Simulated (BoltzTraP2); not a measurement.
# GaAs: Seebeck coefficient across the gap

GaAs (space group P6₃mc, No. 186), a = 3.948 Å and c = 6.512 Å. Bands from the unnamed code with LDA, interpolated and summed by BoltzTraP2 with a constant relaxation time.

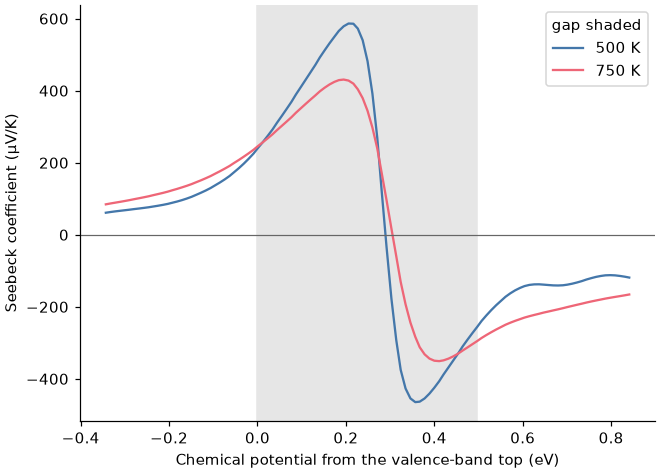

At 500 K S reaches 586 µV/K on the hole side of the gap and −465 µV/K on the electron side. It passes through zero at 0.29 eV, where the parts of holes and electrons cancel. The rule of Goldsmid and Sharp, E_g ≈ 2e|S|T at the largest |S|, gives 0.59 eV; the gap of these bands is 0.50 eV. The rule is rough where one side conducts better than the other, as here. LDA tends to make gaps too small, and the peaks with them. The bands have no spin–orbit coupling, which in a crystal with As shifts and splits the band edges somewhat. GaAs usually takes another structure.

Unless a measurement is named, the values are calculated.

Measured cost of this study's runs, whether or not they are used above (LDA, GaAs, 4 atoms), all on 2 threads of Intel Xeon Platinum 8259CL at 2.50GHz (Skylake/Cascade Lake), shared host:

| program | run | k-mesh | cutoff | dense mesh | wall time |
| --- | --- | --- | --- | --- | --- |
| unnamed code | cell relaxation | 12×12×6 | 420 eV | – | 32 s |
| unnamed code | SCF, dense-mesh levels and bands, from a saved state | 12×12×6 | 420 eV | 18×18×10 | 26 s |
| BoltzTraP2 | BoltzTraP2 interpolation and integration | – | – | 18×18×10 | 6.9 s |
